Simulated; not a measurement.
# Counting the atoms in a cell of NaWO₃

NaWO₃ (space group Pm3̄m, No. 221), a = 3.875 Å. The picture shows the structure after relaxing cell and atoms with PBEsol.

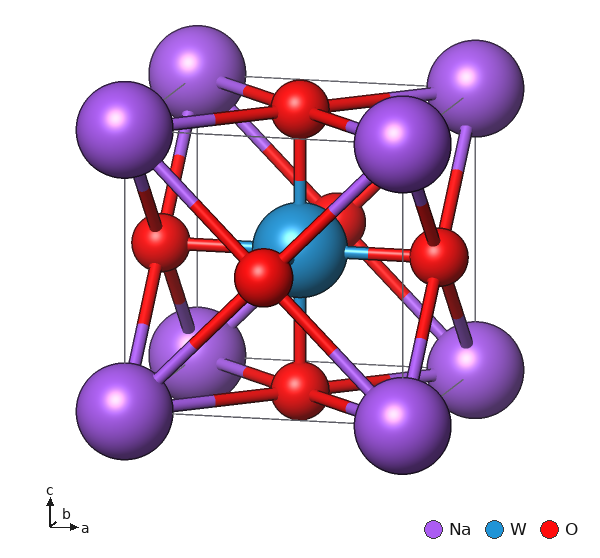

The picture shows more atoms than one cell owns: a corner is shared by eight cells, an edge by four and a face by two. That gives:

| element | place | drawn | share of each | atoms |
| --- | --- | --- | --- | --- |
| Na | at a corner | 8 | 1/8 | 1 |
| W | inside | 1 | 1 | 1 |
| O | on a face | 6 | 1/2 | 3 |

So the cell holds 1 Na, 1 W and 3 O, which is one formula unit of NaWO₃.

Its volume is 58.21 Å³ and the atoms in it weigh 254.83 u, so the density is 254.83 × 1.6605 / 58.21 = 7.27 g/cm³.

Measured cost: 11 s on 4 threads of Intel Xeon 6975P-C (Granite Rapids), shared host (cell relaxation, PBEsol, NaWO3, 10 atoms, k-mesh 10×10×10, cutoff 420 eV).
